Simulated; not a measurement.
## KMgH3 (Pm-3m): from the cell to its phonons

The cell of KMgH3 (Pm-3m) is at rest. What are its phonons?

Main program and level: unnamed code; DFT LDA, scalar-relativistic, plane waves, PseudoDojo norm-conserving pseudopotentials.

**1. Starting point**

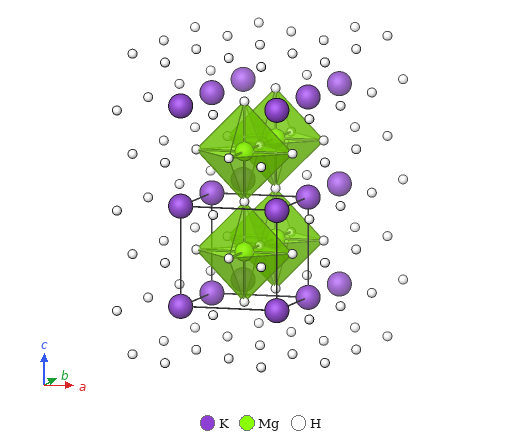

The cell as given, slightly off an axis (potassium purple, magnesium green, hydrogen white). 1×2×2 cells are drawn. Some periodic images of atoms are drawn too.

**2. Linear response at the zone centre**

The cell comes from relaxations at this level that are not shown. The zone centre is the only wavevector solved here; it holds the modes that light can see, as far as symmetry allows. The response to a homogeneous field gives the Born charges and the dielectric tensor, and its change with displacement the Raman tensors.

input.yaml reads:

```yaml
crystal:
  lattice:
    - [3.9141978638, 0.0, 0.0]
    - [0.0, 3.9141978638, 0.0]
    - [0.0, 0.0, 3.9141978638]
  atoms:
    - { symbol: K, position: [0.0, 0.0, 0.0] }
    - { symbol: Mg, position: [0.5, 0.5, 0.5] }
    - { symbol: H, position: [0.0, 0.5, 0.5] }
    - { symbol: H, position: [0.5, 0.0, 0.5] }
    - { symbol: H, position: [0.5, 0.5, 0.0] }
kpoints:
  mp_grid: { grid: [8, 8, 8] }
hamiltonian:
  xc: lda
  pseudopotentials: { kind: nc, accuracy: standard }
scf:
  occupations: { method: fixed }
output:
  eigenvalues: true
phonons:
  method: dfpt
  dielectric: true
  rigid_motions: translations
  raman: true
```

Launch:

```
dft run input.yaml --threads 4 --pin off --max-ram 7168MiB --backend cpu --events-out ev --progress --plain --runs-dir out
```

Log:

```text
Engine: dft, aarch64-unknown-linux-gnu
Pseudopotentials: kind: nc
Pseudopotential: K, nc, valence charge 9, recommended cutoff 979.609905 eV (normal), K.nc.paw (PseudoDojo's, or run here from an input of PseudoDojo's; its table is named by hamiltonian.pseudopotentials.accuracy)
Pseudopotential: Mg, nc, valence charge 10, recommended cutoff 1142.878222 eV (normal), Mg.nc.paw (PseudoDojo's, or run here from an input of PseudoDojo's; its table is named by hamiltonian.pseudopotentials.accuracy)
Pseudopotential: H, nc, valence charge 1, recommended cutoff 1006.821291 eV (normal), H.nc.paw (PseudoDojo's, or run here from an input of PseudoDojo's; its table is named by hamiltonian.pseudopotentials.accuracy)
Functional definition: SPW92
  exchange = slater_x
  correlation = pw_c
Crystal: 5 atoms, lattice volume = 59.969 Å³
Basis set: ecut = 1142.878222 eV, 5257 PW (Γ), exchange–correlation on 90×90×90 points (8 copies of the dense FFT grid, shifted against one another)
Bands: 16, of which v1, the nominal top of the filled ones, is band 11 counted from 1 (10 counted from 0)
Symmetry: 48 space group operations
k-points: 170 of 512 (irreducible under 2 space group operations, time reversal used)
Non-local potential: K, projectors of the file, l = 0: 2, l = 1: 2, l = 2: 2
Non-local potential: Mg, projectors of the file, l = 0: 2, l = 1: 2
Non-local potential: H, projectors of the file, l = 0: 2, l = 1: 1
Initial density: superposition of atomic densities (chi_scale 0.1, normalization cell, long waves kept (reshape's long-wave potential 0.00 eV rms))
Initial wavefunctions: pseudopotential atomic-orbital guess
Functional: x = slater, c = lda
SCF iter   1: F=—  HF=-2476.707386 eV  |F-HF|=—  |Δ(HF+E_count)|=         —  Δρ=6.76e-2  dr2=2.47e0  ethr=3.10e-3  ⟨swp⟩=5.4  Hψ=13701  notcnv=0  defer=426
preconditioner: auto → Resta (q_TF=auto, 2.308 Å⁻¹)  ε∞=2.4  [insulator: Δε(μ)=3.587 eV  Ē_g=13.837 eV  n_scr=18 (ndim 8)  ℏωp=16.6 eV  f_vac=0.000  ε∞_Penn≈2.4]
SCF iter   2: F=—  HF=-2475.923497 eV  |F-HF|=—  |Δ(HF+E_count)|=   7.84e-1  Δρ=2.79e-2  dr2=5.03e-1  ethr=3.10e-3  ⟨swp⟩=2.8  Hψ=5132  notcnv=0  defer=474
SCF iter   3: F=—  HF=-2475.730963 eV  |F-HF|=—  |Δ(HF+E_count)|=   1.93e-1  Δρ=4.12e-3  dr2=3.83e-3  ethr=2.29e-3  ⟨swp⟩=2.3  Hψ=3499  notcnv=0  defer=474
SCF iter   4: F=—  HF=-2475.732880 eV  |F-HF|=—  |Δ(HF+E_count)|=   1.92e-3  Δρ=7.86e-4  dr2=1.29e-4  ethr=1.74e-5  ⟨swp⟩=3.0  Hψ=5141  notcnv=0  defer=509
SCF iter   5: F=—  HF=-2475.732849 eV  |F-HF|=—  |Δ(HF+E_count)|=   3.14e-5  Δρ=9.91e-5  dr2=2.14e-6  ethr=5.88e-7  ⟨swp⟩=2.0  Hψ=4160  notcnv=0  defer=507
SCF iter   6: F=—  HF=-2475.732809 eV  |F-HF|=—  |Δ(HF+E_count)|=   4.02e-5  Δρ=1.85e-5  dr2=1.12e-7  ethr=9.72e-9  ⟨swp⟩=3.4  Hψ=5075  notcnv=0  defer=481
SCF iter   7: F=—  HF=-2475.732809 eV  |F-HF|=—  |Δ(HF+E_count)|=   2.91e-8  Δρ=4.11e-6  dr2=5.57e-9  ethr=5.08e-10  ⟨swp⟩=2.3  Hψ=4428  notcnv=0  defer=481
SCF iter   8: F=—  HF=-2475.732809 eV  |F-HF|=—  |Δ(HF+E_count)|=  3.90e-10  Δρ=6.85e-7  dr2=1.03e-10  ethr=2.53e-11  ⟨swp⟩=2.9  Hψ=4557  notcnv=0  defer=481
SCF iter   9: F=-2475.732809 eV  HF=-2475.732809 eV  |F-HF|=9.09e-13  |Δ(HF+E_count)|=  5.18e-11  Δρ=5.79e-8  dr2=1.19e-12  ethr=1.00e-12  ⟨swp⟩=18.0  Hψ=25279  notcnv=0
SCF 1 converged in 9 iterations: F = -2475.732809 eV  dr2 = 1.19e-12
DFPT response loops at Γ: preconditioner auto → none (the input reference at scf.mixing.eps_inf says where Resta's filter doesn't serve); β = 0.50; Broyden in place of MSR1
── the response to a field inside a basis, on 10×10×10 k-points: an SCF that follows is theirs, and a resumed run solves both again ──
Bands: 12, of which v1, the nominal top of the filled ones, is band 11 counted from 1 (10 counted from 0)
k-points: 35 of 1000
[...]
Eigensolver: Dense (35 Hₖ)
[...]
SCF 1 converged in 4 iterations: F = -2475.729311 eV  dr2 = 2.01e-11
[...]
k-point 2: bands = [... 7 lower, -8.6957, -1.6493, 2.1147, 3.3190, 9.1058, 9.1058, 9.9429, 10.2577, ... 1 higher]
  k-point 169: bands = [... 7 lower, -8.8965, 1.3104, 1.3104, 1.3104, 5.9570, 9.2504, 9.2504, 9.2504, ... 1 higher]
--- Phonons (Γ-DFPT): 4 representative perturbations + reference, on 170 of 512 k-points (Σ response iterations 12) ---
  k mesh reduced under 2 symmetry operations, with k and −k counted as one. Each operation leaves every solved perturbation unchanged. A smaller set is not considered because the run solves the response to a homogeneous field
  ASR residual: 7.488e-5 → 0.000e0 eV/Å²; symmetrization residual: 2.762e-6 eV/Å²
  ASR residual per site (eV/Å²): 4.75e-6 7.49e-5 6.74e-6 6.74e-6 6.74e-6
  Γ frequencies (cm⁻¹): 0.00 0.00 0.00 196.23 196.23 196.23 594.91 594.91 594.91 637.44 637.44 637.44 1270.69 1270.69 1270.69
  ε∞ (high-frequency dielectric tensor):
        3.810220    -0.000000     0.000000
        0.000000     3.810220    -0.000000
       -0.000000     0.000000     3.810220
  ε⁰ (static dielectric tensor: ions relaxed, cell fixed):
        8.997993    -0.000000     0.000000
       -0.000000     8.997993     0.000000
        0.000000     0.000000     8.997993
  ε⁰ − ε∞ (ionic part):
        5.187772    -0.000000     0.000000
       -0.000000     5.187772     0.000000
        0.000000     0.000000     5.187772
  softest optical mode at Γ: 196.23 cm⁻¹; the repairs (sum rule, projections) moved no ω² at Γ by more than (3.60 cm⁻¹)²
  Born effective charges Z* (e; rows j = field, columns β = displacement):
    site 0:
         0.94927   -0.00000   -0.00000
        -0.00000    0.94927    0.00000
         0.00000    0.00000    0.94927
    site 1:
         1.84167    0.00000   -0.00000
        -0.00000    1.84167    0.00000
[...]
site 2:
[...]
site 3:
[...]
0.00000   -1.18634    0.00000
         0.00000    0.00000   -0.80229
    site 4:
        -0.80229    0.00000    0.00000
        -0.00000   -0.80229    0.00000
         0.00000    0.00000   -1.18634
  Z* charge neutrality: 5.107e-6 e pre-enforcement
  k-mesh period / interband length: 31.3 Å / 1.51 Å = 20.78 at k = (0.0000, 0.0000, -0.5000), direct gap 5.172 eV — 14 or more, which is no proof of convergence
  Raman tensors (in the event stream and the table raman_tensors.tsv): an entry may err by 9.8e-4 Å², one of the second-order susceptibility by 2.4e-19 pm/V (basis, points and sum rule); their sum over the sites missed zero by 1.311e-20 Å² ahead of its enforcement
  optical modes at Γ without the LO–TO term, one row a degenerate level:
      ω (cm⁻¹)  modes    IR ((D/Å)²/amu)  static Raman (Å⁴/amu)  depolarisation
        196.23      3             0.4213                 0.0000               —
        594.91      3           138.4090                 0.0000               —
        637.44      3             0.0000                 0.0000               —
       1270.69      3            57.4542                 0.0000               —
  optical modes at Γ + LO–TO along q̂ = [1.0000, 0.0000, 0.0000]:
      ω (cm⁻¹)  modes    IR ((D/Å)²/amu)  static Raman (Å⁴/amu)  depolarisation
        196.23      2             0.2809                 0.0000               —
        197.58      1             0.0228                 0.0000               —
        594.91      2            92.2727                 0.0000               —
        637.44      3             0.0000                 0.0000               —
        844.89      1            30.1989                 0.0000               —
       1270.69      2            38.3028                 0.0000               —
       1365.62      1            35.2065                 0.0000               —
  optical modes at Γ + LO–TO along q̂ = [0.0000, 1.0000, 0.0000]:
      ω (cm⁻¹)  modes    IR ((D/Å)²/amu)  static Raman (Å⁴/amu)  depolarisation
        196.23      2             0.2809                 0.0000               —
        197.58      1             0.0228                 0.0000               —
        594.91      2            92.2727                 0.0000               —
[...]
optical modes at Γ + LO–TO along q̂ = [0.0000, 0.0000, 1.0000]:
      ω (cm⁻¹)  modes    IR ((D/Å)²/amu)  static Raman (Å⁴/amu)  depolarisation
[...]
594.91      2            92.2727                 0.0000               —
        637.44      3             0.0000                 0.0000               —
        844.89      1            30.1989                 0.0000               —
       1270.69      2            38.3028                 0.0000               —
       1365.62      1            35.2065                 0.0000               —
[key lines of the parts left out:]
SCF converged after 9 iterations
Free energy (F): -2475.732809 eV
Fermi energy:    3.629259 eV
```

Run time: 7.4 min. Hardware: 4 threads of Arm Neoverse N1, shared host; peak memory 2.3 GiB; 23 min of CPU time.

The column dr2 measures how far the density is from self-consistency, as an energy; F and HF (Harris–Foulkes) agree once it is small.

Numbers from this step:

* gap on the k-mesh: 2.328 eV
* volume per atom: 11.99 Å³
* sum-rule residual before enforcement: 7.49e-5 eV/Å²
* miss of the charge sum rule: 5.11e-6 e
* point group: m-3m
* highest optical mode at the zone centre (no LO-TO term): 1271 cm⁻¹
* lowest optical zone-centre mode: 196.2 cm⁻¹
* mean high-frequency dielectric constant: 3.810
* largest Born charge (third of the trace): 1.842 e
* mean static dielectric constant: 8.998
* top of the zone-centre spectrum with the field: 1366 cm⁻¹

Without the LO-TO term. Patterns of degenerate modes are one choice out of their space. The modes at Γ (shares of kinetic energy by element, %):

| mode | frequency (cm⁻¹) | symmetry | K % | Mg % | H % |
| --- | --- | --- | --- | --- | --- |
| 1 | 0.0 | acoustic | 59 | 37 | 5 |
| 2 | 0.0 | acoustic | 59 | 37 | 5 |
| 3 | 0.0 | acoustic | 59 | 37 | 5 |
| 4 | 196.2 | T1u | 41 | 57 | 3 |
| 5 | 196.2 | T1u | 41 | 57 | 3 |
| 6 | 196.2 | T1u | 41 | 57 | 3 |
| 7 | 594.9 | T1u | 0 | 5 | 94 |
| 8 | 594.9 | T1u | 0 | 5 | 94 |
| 9 | 594.9 | T1u | 0 | 5 | 94 |
| 10 | 637.4 | T2u | 0 | 0 | 100 |
| 11 | 637.4 | T2u | 0 | 0 | 100 |
| 12 | 637.4 | T2u | 0 | 0 | 100 |
| 13 | 1270.7 | T1u | 0 | 1 | 99 |
| 14 | 1270.7 | T1u | 0 | 1 | 99 |
| 15 | 1270.7 | T1u | 0 | 1 | 99 |

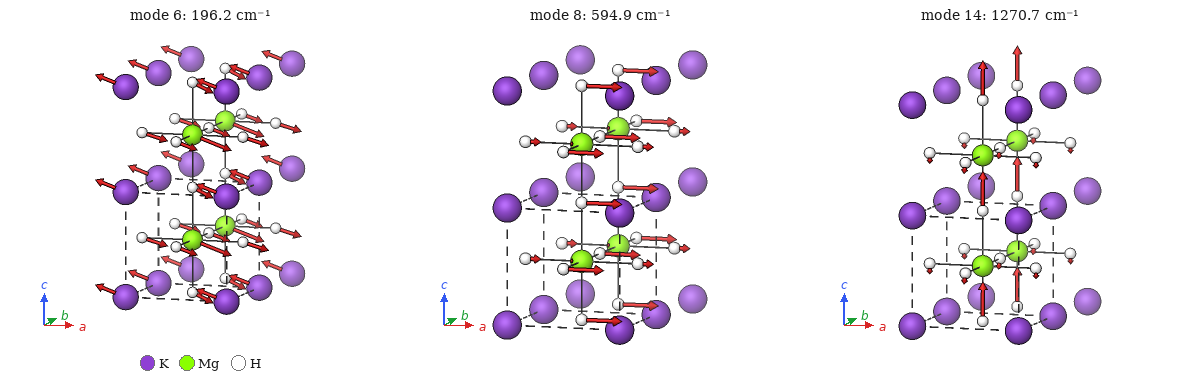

Displacement patterns of modes 6, 8 and 14 at Γ; arrows are exaggerated. 1×2×2 cells are drawn. Some periodic images of atoms are drawn too.

Optical modes at the zone centre, without and with the macroscopic field of the longitudinal modes; each column is sorted by frequency, so a row need not hold one and the same mode. Modes with and without the field, by row:

```
rank among optical modes  no field (cm⁻¹)  q along (1, 0, 0) (cm⁻¹)
                       1            196.2                     196.2
                       2            196.2                     196.2
                       3            196.2                     197.6
                       4            594.9                     594.9
                       5            594.9                     594.9
                       6            594.9                     637.4
                       7            637.4                     637.4
                       8            637.4                     637.4
                       9            637.4                     844.9
                      10             1271                      1271
                      11             1271                      1271
                      12             1271                      1366
```

Born charge (rows field, columns displacement) (e), principal values of the symmetric part by kind of site:

| atom | atoms with these values | low | middle | high | mean |
| --- | --- | --- | --- | --- | --- |
| K1 | 1 | 0.95 | 0.95 | 0.95 | 0.95 |
| Mg2 | 1 | 1.84 | 1.84 | 1.84 | 1.84 |
| H3 | 3 | -1.19 | -0.80 | -0.80 | -0.93 |

In full for K1:

```
0.95 0.00 0.00
0.00 0.95 0.00
0.00 0.00 0.95
```

High-frequency dielectric tensor:

```
3.81 0.00 0.00
0.00 3.81 0.00
0.00 0.00 3.81
```

Static dielectric tensor (ions relaxed, fixed cell):

```
9.00 0.00 0.00
0.00 9.00 0.00
0.00 0.00 9.00
```

Transverse modes. Lines of the infrared spectrum (strongest = 100):

```csv
position (cm⁻¹),label,relative intensity
196,T1u,0.3
595,T1u,100
637,T2u,0.0
1271,T1u,42
```

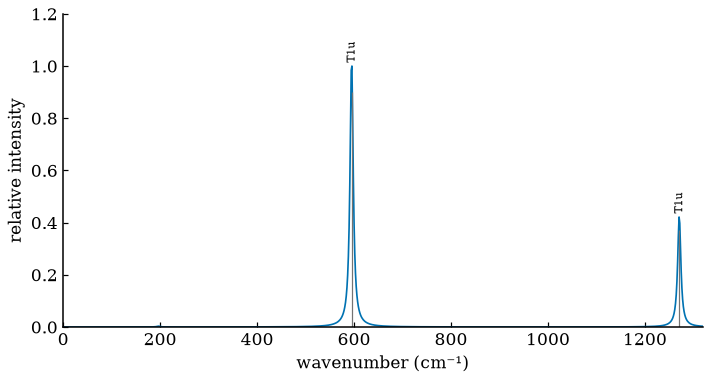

The infrared spectrum, broadened with Lorentzians of width 8 cm⁻¹; bars mark the lines.

Before it was imposed, the acoustic sum rule was missed by 7.5e-5 eV/Å² and the charge sum rule by 5.1e-6 e. Small misses are needed for a sound result but don't prove that mesh and cutoff are converged. The lowest optical mode is real, 196 cm⁻¹.

**3. Another isotope, element H, natural mass 1.008 amu**

An isotope changes the mass and not the force constants, so no new electronic calculation is needed; the shifts show which modes move this element.

The same force constants with the mass of H changed from 1.008 to 2.014 u (phonopy, no LO-TO term). Both lists are sorted by frequency; levels can cross, so a row need not hold one and the same mode. Modes under 3 cm⁻¹ are left out. Isotope shifts, by row:

| q | rank | natural mass (cm⁻¹) | changed mass (cm⁻¹) |
| --- | --- | --- | --- |
| 0 0 0 | 4 | 196.2 | 193.6 |
| 0 0 0 | 5 | 196.2 | 193.6 |
| 0 0 0 | 6 | 196.2 | 193.6 |
| 0 0 0 | 7 | 594.9 | 433.3 |
| 0 0 0 | 8 | 594.9 | 433.3 |
| 0 0 0 | 9 | 594.9 | 433.3 |
| 0 0 0 | 10 | 637.4 | 450.9 |
| 0 0 0 | 11 | 637.4 | 450.9 |
| 0 0 0 | 12 | 637.4 | 450.9 |
| 0 0 0 | 13 | 1271 | 904.7 |
| 0 0 0 | 14 | 1271 | 904.7 |
| 0 0 0 | 15 | 1271 | 904.7 |

A mode of this element alone would shift by -29.26 %. The highest zone-centre frequency without the field goes from 1270.7 to 904.7 cm⁻¹ (-28.8 %). The product of the frequency ratios over all optical modes at Γ is 0.047; the product rule, (m/m′)^(3k/2) (M′/M)^(3/2) with k = 3 such atoms and M the mass of the cell, gives 0.047.

**4. Isotope substitution, element K, natural mass 39.0983 amu**

The same for K, from 39.10 to 40.96 u.

The same force constants with the mass of K changed from 39.098 to 40.962 u (phonopy, no LO-TO term). Both lists are sorted by frequency; levels can cross, so a row need not hold one and the same mode. Modes under 3 cm⁻¹ are left out. Isotope shifts, by row:

```
    q  rank  natural mass (cm⁻¹)  changed mass (cm⁻¹)
0 0 0     4                196.2                194.4
0 0 0     5                196.2                194.4
0 0 0     6                196.2                194.4
0 0 0     7                594.9                594.9
0 0 0     8                594.9                594.9
0 0 0     9                594.9                594.9
0 0 0    10                637.4                637.4
0 0 0    11                637.4                637.4
0 0 0    12                637.4                637.4
0 0 0    13                 1271                 1271
0 0 0    14                 1271                 1271
0 0 0    15                 1271                 1271
```

A mode of this element alone would shift by -2.30 %. The highest zone-centre frequency without the field goes from 1270.7 to 1270.7 cm⁻¹ (-0.0 %). The product of the frequency ratios over all optical modes at Γ is 0.972; the product rule, (m/m′)^(3k/2) (M′/M)^(3/2) with k = 1 such atoms and M the mass of the cell, gives 0.972.

**5. Another isotope, element Mg, natural mass 24.305 amu**

The same for Mg, from 24.30 to 25.98 u.

The same force constants with the mass of Mg changed from 24.305 to 25.983 u (phonopy, no LO-TO term). Both lists are sorted by frequency; levels can cross, so a row need not hold one and the same mode. Modes under 3 cm⁻¹ are left out. Isotope shifts, by row:

```
    q  rank  natural mass (cm⁻¹)  changed mass (cm⁻¹)
0 0 0     4                196.2                192.6
0 0 0     5                196.2                192.6
0 0 0     6                196.2                192.6
0 0 0     7                594.9                593.9
0 0 0     8                594.9                593.9
0 0 0     9                594.9                593.9
0 0 0    10                637.4                637.4
0 0 0    11                637.4                637.4
0 0 0    12                637.4                637.4
0 0 0    13                 1271                 1270
0 0 0    14                 1271                 1270
0 0 0    15                 1271                 1270
```

A mode of this element alone would shift by -3.28 %. The highest zone-centre frequency without the field goes from 1270.7 to 1270.2 cm⁻¹ (-0.0 %). The product of the frequency ratios over all optical modes at Γ is 0.939; the product rule, (m/m′)^(3k/2) (M′/M)^(3/2) with k = 1 such atoms and M the mass of the cell, gives 0.939.

**6. Outcome**

* space group (within 0.01 Å): Pm-3m
* volume per atom: 12.0 Å³
* gap on the k-mesh: 2.33 eV
* highest optical mode at the zone centre (no LO-TO term): 1271 cm⁻¹
* top of the zone-centre spectrum with the field: 1366 cm⁻¹
* lowest optical zone-centre mode: 196 cm⁻¹
* mean high-frequency dielectric constant: 3.81
* mean static dielectric constant: 9.00
* largest Born charge (third of the trace): 1.84 e
* imaginary modes at Γ (the only wavevector solved): none

**Reading.** The structure is stable against zone-centre distortions, since no mode there is imaginary; other wavevectors were not solved, so zone-boundary instabilities are untested. Without the field, the optical modes at Γ span 196 to 1271 cm⁻¹. No dispersion was computed. The highest mode in this list at Γ, 1270.7 cm⁻¹, is mostly motion of H (99 % of the kinetic energy). With the macroscopic field of the longitudinal modes the top of the zone-centre spectrum lies at 1366 cm⁻¹, against 1271 cm⁻¹ without it. Lattice motion raises the mean dielectric constant from 3.810 to 8.998. The strongest infrared line is at 595 cm⁻¹. No mode is Raman active to first order. These are harmonic frequencies at zero temperature: anharmonic shifts, linewidths and thermal expansion are left out.

[Logs are printed without paths, hosts, clocks, repeated set-up lines and the standing remarks that a program may print on its own settings, such as how far it seeks lower states.]

[Hosts, paths, dates, database ids (printed as entryN), source tags and the programs' standing remarks are cut or masked in the printed files.]
